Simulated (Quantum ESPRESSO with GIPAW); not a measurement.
# KNH₂: ¹⁵N shift tensor and powder pattern

KNH₂ in the monoclinic space group P2₁/m. Shieldings were computed by the GIPAW method with PBEsol in Quantum ESPRESSO, after the atoms had been relaxed in the given cell. The plot shows what the N site would give in a powder that doesn't spin, from the shielding tensor alone; couplings to other nuclei are left out, and 0.38 ppm of broadening is added. No reference line is used, so all values count from the isotropic shift.

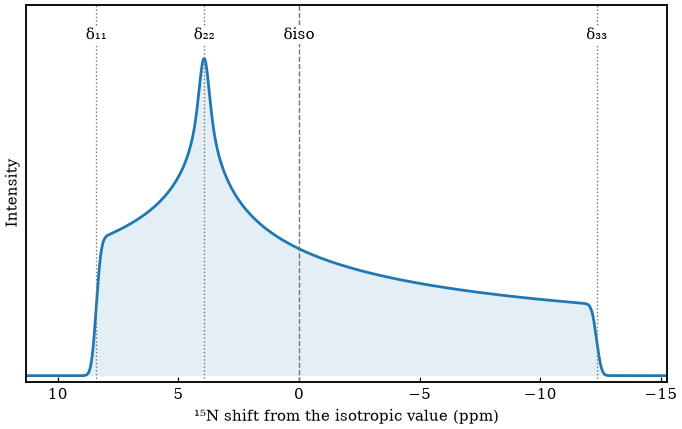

Each N atom has two H at 1.04 Å. The pattern's two ends give δ₁₁ = 8.4 ppm and δ₃₃ = −12.3 ppm, its peak δ₂₂ = 3.9 ppm. The span is 20.7 ppm. Fast spinning at the magic angle would gather all this into one line at zero, the mean of the three.

Measured cost of this study's runs, whether or not they are used above (PBEsol, KH2N, 8 atoms, k-mesh 6×7×5, cutoff 55 Ry), all on 4 MPI ranks of Intel Xeon 6975P-C (Granite Rapids), shared host:

| program | run | wall time |
| --- | --- | --- |
| Quantum ESPRESSO's pw.x | SCF | 28 s |
| Quantum ESPRESSO's gipaw.x | NMR shieldings | 5.1 min |

Each time is that of one step. Some steps read the files of earlier runs, which need not all be listed here.

[This study's Quantum ESPRESSO runs used a patched development version (8.0dev).]
